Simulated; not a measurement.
# BH₄ (doublet): PBE, r2SCAN, PBE0 over a scan of the distance B1–H4 along a hydrogen transfer, cc-pVDZ

How well do these functionals follow the top wave-function level for BH₄ (doublet) over a scan of the distance B1–H4 along a hydrogen transfer?

Computed with an electronic-structure code, Gaussian basis. Level: cc-pVDZ, all electrons in the functionals.

Plan: PBE, r2SCAN, PBE0, at 1.110 Å; 1.194 Å; 1.235 Å; 1.276 Å; 1.317 Å; 1.358 Å; 1.399 Å; 1.440 Å; 1.481 Å.

2 further runs of the same task are left out: 2 for a known fault of the program.

### Step 1. What is computed

The geometry derives from fragments relaxed apart (PBE0/def2-TZVP) and kept rigid, so it is no stationary point. A hydrogen atom is moved between rigid fragments.

5 atoms, charge 0, spin multiplicity 2.

Atoms are counted from 1 here; the program's logs count them from 0.

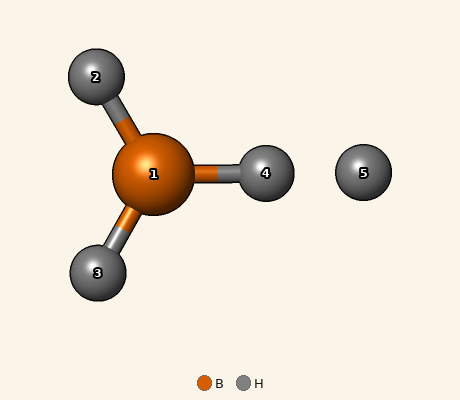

The geometry (boron orange, hydrogen grey); atoms are numbered from 1 in the order of the file.

No dispersion term is added.

The geometry shown and the zero of energy belong to the point 1.194 Å. The yardstick, FCI, and other wave-function levels (R restricted, U unrestricted, valence and pair active spaces) come from earlier runs.

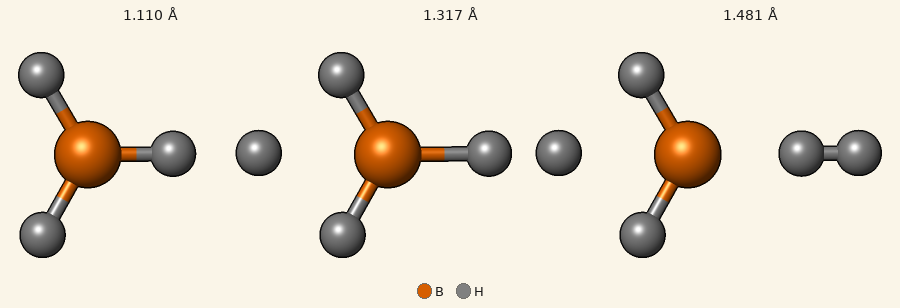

Three points of the scan; sticks are drawn by distance.

### Step 2. PBE, 1.110 Å

Contents of in.yaml:

```yaml
crystal:
  periodic: [false, false, false]
  atoms:
    - {symbol: B, position_ang: [-0.145495, 0.000000, 0.000000]}
    - {symbol: H, position_ang: [-0.742228, 1.033571, 0.000000]}
    - {symbol: H, position_ang: [-0.742228, -1.033571, 0.000000]}
    - {symbol: H, position_ang: [0.964505, 0.000000, 0.000000]}
    - {symbol: H, position_ang: [2.080505, 0.000000, 0.000000]}
basis:
  gaussian: {orbitals: cc-pVDZ}
magnetization: {spin_polarized: true, initial_magnetization: 1}
hamiltonian: {xc: {name: PBE}}
output: {orbitals: {seedname: orbitals}}
```

On the command line:

```sh
dft run in.yaml --threads 1 --pin off --events-out ev --progress --plain --max-ram 2816MiB --backend cpu
```

What it wrote, cut to the lines that bear on the results:

```text
Functional definition: PBE
  name "PBE"
  cite "Perdew, Burke & Ernzerhof, Phys. Rev. Lett. 77, 3865 (1996) doi:10.1103/PhysRevLett.77.3865"
  parent pbe
[...]
386 factors; their error is unknown
[...]
mean field -735.13210257 eV, -27.0156064789 hartree, gradient 2.8e-5 eV, S^2 0.751832; 4 other end points of the search recorded, 0 dependent functions left out
reference -735.13213406 eV, -27.0156076364 hartree; 5, 4 occupied and 29, 30 virtual orbitals, 386 factors
Total energy: -735.13213406 eV, -27.0156076364 hartree
```

Wall time 0.79 s (1 thread of AMD EPYC 7R13, shared host).

From the report: ⟨S²⟩ of the determinant 0.752 (pure doublet: 0.75).

### Step 3. PBE, 1.194 Å

Contents of in.yaml:

```yaml
crystal:
  periodic: [false, false, false]
  atoms:
    - {symbol: B, position_ang: [-0.151163, 0.000000, 0.000000]}
    - {symbol: H, position_ang: [-0.747896, 1.033571, 0.000000]}
    - {symbol: H, position_ang: [-0.747896, -1.033571, 0.000000]}
    - {symbol: H, position_ang: [1.042302, 0.000000, 0.000000]}
    - {symbol: H, position_ang: [2.074837, 0.000000, 0.000000]}
basis:
  gaussian: {orbitals: cc-pVDZ}
magnetization: {spin_polarized: true, initial_magnetization: 1}
hamiltonian: {xc: {name: PBE}}
output: {orbitals: {seedname: orbitals}}
```

The command is unchanged.

What it wrote, cut to the lines that bear on the results:

```text
Functional definition: PBE
  name "PBE"
  cite "Perdew, Burke & Ernzerhof, Phys. Rev. Lett. 77, 3865 (1996) doi:10.1103/PhysRevLett.77.3865"
  parent pbe
[...]
386 factors; their error is unknown
[...]
mean field -735.30916254 eV, -27.0221133130 hartree, gradient 1.1e-5 eV, S^2 0.752438; 4 other end points of the search recorded, 0 dependent functions left out
reference -735.30919403 eV, -27.0221144702 hartree; 5, 4 occupied and 29, 30 virtual orbitals, 386 factors
Total energy: -735.30919403 eV, -27.0221144702 hartree
```

Run time: 0.7 s. Hardware: 1 thread of AMD EPYC 7R13, shared host.

From the report: ⟨S²⟩ of the determinant 0.752 (pure doublet: 0.75).

### Step 4. PBE, 1.235 Å

Contents of in.yaml:

```yaml
crystal:
  periodic: [false, false, false]
  atoms:
    - {symbol: B, position_ang: [-0.153983, 0.000000, 0.000000]}
    - {symbol: H, position_ang: [-0.750717, 1.033571, 0.000000]}
    - {symbol: H, position_ang: [-0.750717, -1.033571, 0.000000]}
    - {symbol: H, position_ang: [1.081017, 0.000000, 0.000000]}
    - {symbol: H, position_ang: [2.072017, 0.000000, 0.000000]}
basis:
  gaussian: {orbitals: cc-pVDZ}
magnetization: {spin_polarized: true, initial_magnetization: 1}
hamiltonian: {xc: {name: PBE}}
output: {orbitals: {seedname: orbitals}}
```

Launched as before.

What it wrote, cut to the lines that bear on the results:

```text
Functional definition: PBE
  name "PBE"
  cite "Perdew, Burke & Ernzerhof, Phys. Rev. Lett. 77, 3865 (1996) doi:10.1103/PhysRevLett.77.3865"
  parent pbe
[...]
386 factors; their error is unknown
[...]
mean field -735.34245607 eV, -27.0233368274 hartree, gradient 3.2e-5 eV, S^2 0.752764; 4 other end points of the search recorded, 0 dependent functions left out
reference -735.34248761 eV, -27.0233379867 hartree; 5, 4 occupied and 29, 30 virtual orbitals, 386 factors
Total energy: -735.34248761 eV, -27.0233379867 hartree
```

Run time: 0.73 s. Hardware: 1 thread of AMD EPYC 7R13, shared host.

From the report: ⟨S²⟩ of the determinant 0.753 (pure doublet: 0.75).

From 1.194 Å: -0.033 eV.

### Step 5. PBE, 1.276 Å

Contents of in.yaml:

```yaml
crystal:
  periodic: [false, false, false]
  atoms:
    - {symbol: B, position_ang: [-0.156768, 0.000000, 0.000000]}
    - {symbol: H, position_ang: [-0.753501, 1.033571, 0.000000]}
    - {symbol: H, position_ang: [-0.753501, -1.033571, 0.000000]}
    - {symbol: H, position_ang: [1.119232, 0.000000, 0.000000]}
    - {symbol: H, position_ang: [2.069232, 0.000000, 0.000000]}
basis:
  gaussian: {orbitals: cc-pVDZ}
magnetization: {spin_polarized: true, initial_magnetization: 1}
hamiltonian: {xc: {name: PBE}}
output: {orbitals: {seedname: orbitals}}
```

The command is unchanged.

What it wrote, cut to the lines that bear on the results:

```text
Functional definition: PBE
  name "PBE"
  cite "Perdew, Burke & Ernzerhof, Phys. Rev. Lett. 77, 3865 (1996) doi:10.1103/PhysRevLett.77.3865"
  parent pbe
[...]
386 factors; their error is unknown
[...]
mean field -735.35085299 eV, -27.0236454087 hartree, gradient 1.6e-5 eV, S^2 0.753067; 4 other end points of the search recorded, 0 dependent functions left out
reference -735.35088463 eV, -27.0236465713 hartree; 5, 4 occupied and 29, 30 virtual orbitals, 386 factors
Total energy: -735.35088463 eV, -27.0236465713 hartree
```

Run time: 0.74 s. Hardware: 1 thread of AMD EPYC 7R13, shared host.

From the report: ⟨S²⟩ of the determinant 0.753 (pure doublet: 0.75).

From 1.194 Å: -0.042 eV.

### Step 6. PBE, 1.317 Å

Contents of in.yaml:

```yaml
crystal:
  periodic: [false, false, false]
  atoms:
    - {symbol: B, position_ang: [-0.159552, 0.000000, 0.000000]}
    - {symbol: H, position_ang: [-0.756285, 1.033571, 0.000000]}
    - {symbol: H, position_ang: [-0.756285, -1.033571, 0.000000]}
    - {symbol: H, position_ang: [1.157448, 0.000000, 0.000000]}
    - {symbol: H, position_ang: [2.066448, 0.000000, 0.000000]}
basis:
  gaussian: {orbitals: cc-pVDZ}
magnetization: {spin_polarized: true, initial_magnetization: 1}
hamiltonian: {xc: {name: PBE}}
output: {orbitals: {seedname: orbitals}}
```

Same command.

What it wrote, cut to the lines that bear on the results:

```text
Functional definition: PBE
  name "PBE"
  cite "Perdew, Burke & Ernzerhof, Phys. Rev. Lett. 77, 3865 (1996) doi:10.1103/PhysRevLett.77.3865"
  parent pbe
[...]
386 factors; their error is unknown
[...]
mean field -735.34008386 eV, -27.0232496503 hartree, gradient 6.6e-6 eV, S^2 0.753313; 4 other end points of the search recorded, 0 dependent functions left out
reference -735.34011560 eV, -27.0232508168 hartree; 5, 4 occupied and 29, 30 virtual orbitals, 386 factors
Total energy: -735.34011560 eV, -27.0232508168 hartree
```

It took 0.76 s on 1 thread of AMD EPYC 7R13, shared host.

From the report: ⟨S²⟩ of the determinant 0.753 (pure doublet: 0.75).

From 1.194 Å: -0.031 eV.

### Step 7. PBE, 1.358 Å

Contents of in.yaml:

```yaml
crystal:
  periodic: [false, false, false]
  atoms:
    - {symbol: B, position_ang: [-0.162336, 0.000000, 0.000000]}
    - {symbol: H, position_ang: [-0.759069, 1.033571, 0.000000]}
    - {symbol: H, position_ang: [-0.759069, -1.033571, 0.000000]}
    - {symbol: H, position_ang: [1.195664, 0.000000, 0.000000]}
    - {symbol: H, position_ang: [2.063664, 0.000000, 0.000000]}
basis:
  gaussian: {orbitals: cc-pVDZ}
magnetization: {spin_polarized: true, initial_magnetization: 1}
hamiltonian: {xc: {name: PBE}}
output: {orbitals: {seedname: orbitals}}
```

Same command.

What it wrote, cut to the lines that bear on the results:

```text
Functional definition: PBE
  name "PBE"
  cite "Perdew, Burke & Ernzerhof, Phys. Rev. Lett. 77, 3865 (1996) doi:10.1103/PhysRevLett.77.3865"
  parent pbe
[...]
386 factors; their error is unknown
[...]
mean field -735.31240231 eV, -27.0222323723 hartree, gradient 6.8e-6 eV, S^2 0.753466; 4 other end points of the search recorded, 0 dependent functions left out
reference -735.31243414 eV, -27.0222335419 hartree; 5, 4 occupied and 29, 30 virtual orbitals, 386 factors
Total energy: -735.31243414 eV, -27.0222335419 hartree
```

It took 0.94 s on 1 thread of AMD EPYC 7R13, shared host.

From the report: ⟨S²⟩ of the determinant 0.753 (pure doublet: 0.75).

From 1.194 Å: -0.003 eV.

### Step 8. PBE, 1.399 Å

Contents of in.yaml:

```yaml
crystal:
  periodic: [false, false, false]
  atoms:
    - {symbol: B, position_ang: [-0.165120, 0.000000, 0.000000]}
    - {symbol: H, position_ang: [-0.761854, 1.033571, 0.000000]}
    - {symbol: H, position_ang: [-0.761854, -1.033571, 0.000000]}
    - {symbol: H, position_ang: [1.233880, 0.000000, 0.000000]}
    - {symbol: H, position_ang: [2.060880, 0.000000, 0.000000]}
basis:
  gaussian: {orbitals: cc-pVDZ}
magnetization: {spin_polarized: true, initial_magnetization: 1}
hamiltonian: {xc: {name: PBE}}
output: {orbitals: {seedname: orbitals}}
```

Launched as before.

What it wrote, cut to the lines that bear on the results:

```text
Functional definition: PBE
  name "PBE"
  cite "Perdew, Burke & Ernzerhof, Phys. Rev. Lett. 77, 3865 (1996) doi:10.1103/PhysRevLett.77.3865"
  parent pbe
[...]
386 factors; their error is unknown
[...]
mean field -735.26677417 eV, -27.0205555691 hartree, gradient 6.9e-6 eV, S^2 0.753504; 4 other end points of the search recorded, 0 dependent functions left out
reference -735.26680603 eV, -27.0205567398 hartree; 5, 4 occupied and 29, 30 virtual orbitals, 386 factors
Total energy: -735.26680603 eV, -27.0205567398 hartree
```

It took 1.1 s on 1 thread of AMD EPYC 7R13, shared host.

From the report: ⟨S²⟩ of the determinant 0.754 (pure doublet: 0.75).

From 1.194 Å: +0.042 eV.

### Step 9. PBE, 1.440 Å

Contents of in.yaml:

```yaml
crystal:
  periodic: [false, false, false]
  atoms:
    - {symbol: B, position_ang: [-0.167904, 0.000000, 0.000000]}
    - {symbol: H, position_ang: [-0.764638, 1.033571, 0.000000]}
    - {symbol: H, position_ang: [-0.764638, -1.033571, 0.000000]}
    - {symbol: H, position_ang: [1.272096, 0.000000, 0.000000]}
    - {symbol: H, position_ang: [2.058096, 0.000000, 0.000000]}
basis:
  gaussian: {orbitals: cc-pVDZ}
magnetization: {spin_polarized: true, initial_magnetization: 1}
hamiltonian: {xc: {name: PBE}}
output: {orbitals: {seedname: orbitals}}
```

Same command.

What it wrote, cut to the lines that bear on the results:

```text
Functional definition: PBE
  name "PBE"
  cite "Perdew, Burke & Ernzerhof, Phys. Rev. Lett. 77, 3865 (1996) doi:10.1103/PhysRevLett.77.3865"
  parent pbe
[...]
386 factors; their error is unknown
[...]
mean field -735.19839894 eV, -27.0180428258 hartree, gradient 7.0e-6 eV, S^2 0.753422; 4 other end points of the search recorded, 0 dependent functions left out
reference -735.19843072 eV, -27.0180439936 hartree; 5, 4 occupied and 29, 30 virtual orbitals, 386 factors
Total energy: -735.19843072 eV, -27.0180439936 hartree
```

Wall time 1 s (1 thread of AMD EPYC 7R13, shared host).

From the report: ⟨S²⟩ of the determinant 0.753 (pure doublet: 0.75).

From 1.194 Å: +0.111 eV.

### Step 10. PBE, 1.481 Å

Contents of in.yaml:

```yaml
crystal:
  periodic: [false, false, false]
  atoms:
    - {symbol: B, position_ang: [-0.170689, 0.000000, 0.000000]}
    - {symbol: H, position_ang: [-0.767422, 1.033571, 0.000000]}
    - {symbol: H, position_ang: [-0.767422, -1.033571, 0.000000]}
    - {symbol: H, position_ang: [1.310311, 0.000000, 0.000000]}
    - {symbol: H, position_ang: [2.055311, 0.000000, 0.000000]}
basis:
  gaussian: {orbitals: cc-pVDZ}
magnetization: {spin_polarized: true, initial_magnetization: 1}
hamiltonian: {xc: {name: PBE}}
output: {orbitals: {seedname: orbitals}}
```

Launched as before.

What it wrote, cut to the lines that bear on the results:

```text
Functional definition: PBE
  name "PBE"
  cite "Perdew, Burke & Ernzerhof, Phys. Rev. Lett. 77, 3865 (1996) doi:10.1103/PhysRevLett.77.3865"
  parent pbe
[...]
386 factors; their error is unknown
[...]
mean field -735.09820565 eV, -27.0143607903 hartree, gradient 7.2e-6 eV, S^2 0.753240; 4 other end points of the search recorded, 0 dependent functions left out
reference -735.09823720 eV, -27.0143619498 hartree; 5, 4 occupied and 29, 30 virtual orbitals, 386 factors
Total energy: -735.09823720 eV, -27.0143619498 hartree
```

It took 1.2 s on 1 thread of AMD EPYC 7R13, shared host.

From the report: ⟨S²⟩ of the determinant 0.753 (pure doublet: 0.75).

From 1.194 Å: +0.211 eV.

### Step 11. r2SCAN, 1.110 Å

Contents of in.yaml:

```yaml
crystal:
  periodic: [false, false, false]
  atoms:
    - {symbol: B, position_ang: [-0.145495, 0.000000, 0.000000]}
    - {symbol: H, position_ang: [-0.742228, 1.033571, 0.000000]}
    - {symbol: H, position_ang: [-0.742228, -1.033571, 0.000000]}
    - {symbol: H, position_ang: [0.964505, 0.000000, 0.000000]}
    - {symbol: H, position_ang: [2.080505, 0.000000, 0.000000]}
basis:
  gaussian: {orbitals: cc-pVDZ}
magnetization: {spin_polarized: true, initial_magnetization: 1}
hamiltonian: {xc: {name: r2SCAN}}
```

The command is unchanged.

What it wrote, cut to the lines that bear on the results:

```text
Functional definition: r2SCAN
  name "r2SCAN"
  cite "Furness, Kaplan, Ning, Perdew & Sun, J. Phys. Chem. Lett. 11, 8208 (2020) doi:10.1021/acs.jpclett.0c02405"
  cite "Furness, Kaplan, Ning, Perdew & Sun, J. Phys. Chem. Lett. 11, 9248 (2020) doi:10.1021/acs.jpclett.0c03077"
  parent r2scan
[...]
386 factors; their error is unknown
[...]
mean field -736.18177075 eV, -27.0541810731 hartree, gradient 7.8e-5 eV, S^2 0.753482; 0 other end points of the search recorded, 0 dependent functions left out
reference -736.18178000 eV, -27.0541814129 hartree; 5, 4 occupied and 29, 30 virtual orbitals, 386 factors
Total energy: -736.18178000 eV, -27.0541814129 hartree
```

Run time: 0.76 s. Hardware: 1 thread of AMD EPYC 7R13, shared host.

From the report: ⟨S²⟩ of the determinant 0.753 (pure doublet: 0.75).

### Step 12. r2SCAN, 1.194 Å

Contents of in.yaml:

```yaml
crystal:
  periodic: [false, false, false]
  atoms:
    - {symbol: B, position_ang: [-0.151163, 0.000000, 0.000000]}
    - {symbol: H, position_ang: [-0.747896, 1.033571, 0.000000]}
    - {symbol: H, position_ang: [-0.747896, -1.033571, 0.000000]}
    - {symbol: H, position_ang: [1.042302, 0.000000, 0.000000]}
    - {symbol: H, position_ang: [2.074837, 0.000000, 0.000000]}
basis:
  gaussian: {orbitals: cc-pVDZ}
magnetization: {spin_polarized: true, initial_magnetization: 1}
hamiltonian: {xc: {name: r2SCAN}}
output: {forces: true}
```

Same command.

What it wrote:

```text
Functional definition: r2SCAN
  name "r2SCAN"
  cite "Furness, Kaplan, Ning, Perdew & Sun, J. Phys. Chem. Lett. 11, 8208 (2020) doi:10.1021/acs.jpclett.0c02405"
  cite "Furness, Kaplan, Ning, Perdew & Sun, J. Phys. Chem. Lett. 11, 9248 (2020) doi:10.1021/acs.jpclett.0c03077"
  parent r2scan
  parameter k0 = 0.174
  parameter k1 = 0.065
  parameter a1 = 4.9479
  exchange = r2scan_x(k0 = k0, k1 = k1, a1 = a1)
  correlation = r2scan_c
386 factors; their error is unknown
mean field evaluation 1: about -735.6370 eV, gradient 8.8e0 eV
mean field evaluation 2: about -736.0562 eV, gradient 6.1e0 eV
mean field evaluation 4: about -736.3512 eV, gradient 1.4e-1 eV
mean field evaluation 8: about -736.3356 eV, gradient 1.3e-2 eV
mean field evaluation 16: about -733.4370 eV, gradient 1.1e1 eV
mean field -736.33556329 eV, -27.0598328446 hartree, gradient 1.9e-5 eV, S^2 0.754680; 4 other end points of the search recorded, 0 dependent functions left out
the calculation of the forces begins
reference -736.33557254 eV, -27.0598331848 hartree; 5, 4 occupied and 29, 30 virtual orbitals, 386 factors
Total energy: -736.33557254 eV, -27.0598331848 hartree
Atom 0 at    -0.151163     0.000000     0.000000 Å, force    -2.364984    -0.000000    -0.000000 eV/Å
Atom 1 at    -0.747896     1.033571     0.000000 Å, force    -0.056271     0.294084     0.000000 eV/Å
Atom 2 at    -0.747896    -1.033571     0.000000 Å, force    -0.056271    -0.294084    -0.000000 eV/Å
Atom 3 at     1.042302     0.000000     0.000000 Å, force     0.885569    -0.000000    -0.000000 eV/Å
Atom 4 at     2.074837     0.000000     0.000000 Å, force     1.591957    -0.000000     0.000000 eV/Å
Dipole moment:    -0.179538     0.000000    -0.000000 e Å
```

Run time: 1.4 s. Hardware: 1 thread of AMD EPYC 7R13, shared host.

From the report: ⟨S²⟩ of the determinant 0.755 (pure doublet: 0.75).

### Step 13. r2SCAN, 1.235 Å

Contents of in.yaml:

```yaml
crystal:
  periodic: [false, false, false]
  atoms:
    - {symbol: B, position_ang: [-0.153983, 0.000000, 0.000000]}
    - {symbol: H, position_ang: [-0.750717, 1.033571, 0.000000]}
    - {symbol: H, position_ang: [-0.750717, -1.033571, 0.000000]}
    - {symbol: H, position_ang: [1.081017, 0.000000, 0.000000]}
    - {symbol: H, position_ang: [2.072017, 0.000000, 0.000000]}
basis:
  gaussian: {orbitals: cc-pVDZ}
magnetization: {spin_polarized: true, initial_magnetization: 1}
hamiltonian: {xc: {name: r2SCAN}}
```

Same command.

What it wrote, cut to the lines that bear on the results:

```text
Functional definition: r2SCAN
  name "r2SCAN"
  cite "Furness, Kaplan, Ning, Perdew & Sun, J. Phys. Chem. Lett. 11, 8208 (2020) doi:10.1021/acs.jpclett.0c02405"
  cite "Furness, Kaplan, Ning, Perdew & Sun, J. Phys. Chem. Lett. 11, 9248 (2020) doi:10.1021/acs.jpclett.0c03077"
  parent r2scan
[...]
386 factors; their error is unknown
[...]
mean field -736.35801657 eV, -27.0606579874 hartree, gradient 2.4e-5 eV, S^2 0.755356; 4 other end points of the search recorded, 0 dependent functions left out
reference -736.35802584 eV, -27.0606583283 hartree; 5, 4 occupied and 29, 30 virtual orbitals, 386 factors
Total energy: -736.35802584 eV, -27.0606583283 hartree
```

Run time: 1.6 s. Hardware: 1 thread of AMD EPYC 7R13, shared host.

From the report: ⟨S²⟩ of the determinant 0.755 (pure doublet: 0.75).

From 1.194 Å: -0.022 eV.

### Step 14. r2SCAN, 1.276 Å

Contents of in.yaml:

```yaml
crystal:
  periodic: [false, false, false]
  atoms:
    - {symbol: B, position_ang: [-0.156768, 0.000000, 0.000000]}
    - {symbol: H, position_ang: [-0.753501, 1.033571, 0.000000]}
    - {symbol: H, position_ang: [-0.753501, -1.033571, 0.000000]}
    - {symbol: H, position_ang: [1.119232, 0.000000, 0.000000]}
    - {symbol: H, position_ang: [2.069232, 0.000000, 0.000000]}
basis:
  gaussian: {orbitals: cc-pVDZ}
magnetization: {spin_polarized: true, initial_magnetization: 1}
hamiltonian: {xc: {name: r2SCAN}}
output: {forces: true}
```

The command is unchanged.

What it wrote:

```text
Functional definition: r2SCAN
  name "r2SCAN"
  cite "Furness, Kaplan, Ning, Perdew & Sun, J. Phys. Chem. Lett. 11, 8208 (2020) doi:10.1021/acs.jpclett.0c02405"
  cite "Furness, Kaplan, Ning, Perdew & Sun, J. Phys. Chem. Lett. 11, 9248 (2020) doi:10.1021/acs.jpclett.0c03077"
  parent r2scan
  parameter k0 = 0.174
  parameter k1 = 0.065
  parameter a1 = 4.9479
  exchange = r2scan_x(k0 = k0, k1 = k1, a1 = a1)
  correlation = r2scan_c
386 factors; their error is unknown
mean field evaluation 1: about -735.7179 eV, gradient 8.3e0 eV
mean field evaluation 2: about -736.1288 eV, gradient 5.5e0 eV
mean field evaluation 4: about -736.3730 eV, gradient 1.7e-1 eV
mean field evaluation 8: about -736.3576 eV, gradient 1.5e-2 eV
mean field evaluation 16: about -734.1589 eV, gradient 9.7e0 eV
mean field -736.35757476 eV, -27.0606417512 hartree, gradient 3.0e-5 eV, S^2 0.756018; 4 other end points of the search recorded, 0 dependent functions left out
the calculation of the forces begins
reference -736.35758406 eV, -27.0606420932 hartree; 5, 4 occupied and 29, 30 virtual orbitals, 386 factors
Total energy: -736.35758406 eV, -27.0606420932 hartree
Atom 0 at    -0.156768     0.000000     0.000000 Å, force    -1.447913    -0.000000    -0.000000 eV/Å
Atom 1 at    -0.753501     1.033571     0.000000 Å, force    -0.029437     0.326034     0.000000 eV/Å
Atom 2 at    -0.753501    -1.033571     0.000000 Å, force    -0.029437    -0.326034     0.000000 eV/Å
Atom 3 at     1.119232     0.000000     0.000000 Å, force    -0.229306     0.000000    -0.000000 eV/Å
Atom 4 at     2.069232     0.000000     0.000000 Å, force     1.736093     0.000000     0.000000 eV/Å
Dipole moment:    -0.181347     0.000000    -0.000000 e Å
```

Wall time 1.7 s (1 thread of AMD EPYC 7R13, shared host).

From the report: ⟨S²⟩ of the determinant 0.756 (pure doublet: 0.75).

From 1.194 Å: -0.022 eV.

[end of part 1 of 3]
